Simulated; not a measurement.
# Ca on the Zn site in ZnS: how the atoms around it move

Ca on the Zn site in ZnS, a crystal with space group F4̄3m: neutral, in a supercell of 54 atoms. The atoms were relaxed with r²SCAN.

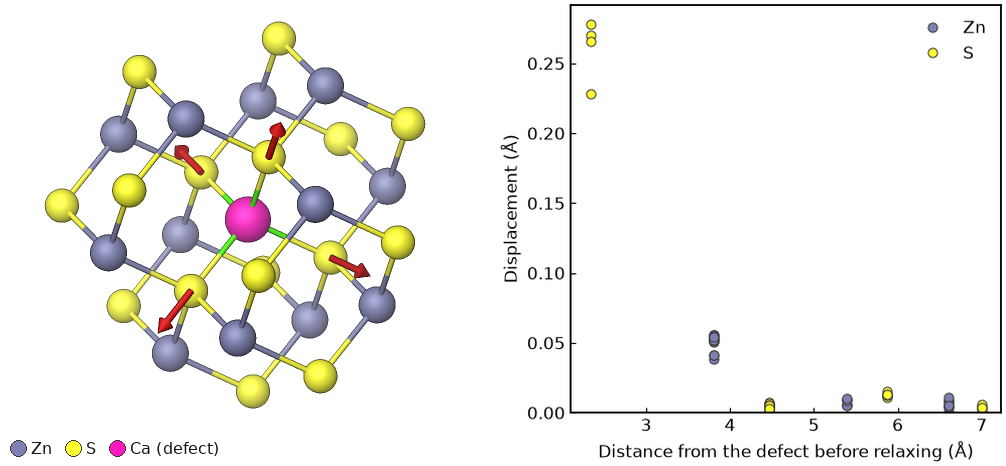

Left: the surroundings of the defect before relaxing, with arrows 5 times as long as the displacements. Right: how far each other atom moves.

The nearest neighbours of the Ca atom are four S. Their distance from it grows from 2.33 to 2.60 Å on average. The largest displacement of another atom is 0.28 Å; beyond 5.7 Å, half the shortest distance between a defect and its periodic image, no atom moves by more than 0.02 Å.

Cost of the run (relaxation of atoms, r2SCAN, CaZn26S27, 54 atoms, k-mesh 1×1×1, cutoff 500 eV): 2.4 min of wall time on 4 threads of Arm Neoverse V1, shared host.
